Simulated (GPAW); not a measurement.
# The Li K absorption edge of LiAl₃: what the core hole does

LiAl₃ (space group Pm3̄m, No. 221); a = 3.996 Å. Nearest to the absorbing atom are 12 Al at 2.83 Å. GPAW gave the spectrum, with LDA and dipole transitions into the empty bands. The lines are broadened by a Gaussian of 0.9 eV full width that widens to 3.5 eV at 25 eV.

Both curves are for the same site and scaled to the same mean over the first 18 eV, so a change of the whole doesn't show. Each counts energy from its own Fermi level.

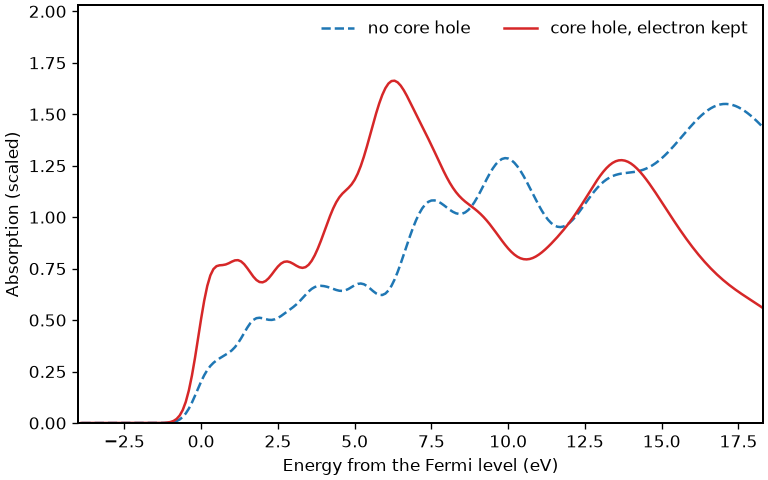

With the hole, the first 6 eV of the scaled curve hold 1.7 times the weight that they hold without it. Point by point the curves differ by up to 60 % of the greatest height. A core hole attracts the excited electron and pulls the empty states of its atom down. The cell is small for a core hole: its images are 5.7 Å away. The run says nothing on whether this crystal structure is the stable one.

Values given without a source come from calculations.

Wall times of the underlying runs (GPAW, LDA, LiAl3, cutoff 500 eV), all on 4 MPI ranks of Intel Xeon Platinum 8488C (Sapphire Rapids), shared host:

| run | atoms | k-mesh | spectrum's k-mesh | empty bands | core hole | wall time |
| --- | --- | --- | --- | --- | --- | --- |
| SCF | 4 | 6×6×6 | – | – | – | 4.2 s |
| core-level spectrum | 4 | 9×9×9 | 8×8×8 | 41 | – | 10 s |
| core-level spectrum | 8 | 6×6×6 | 8×8×8 | 79 | XCH | 32 s |
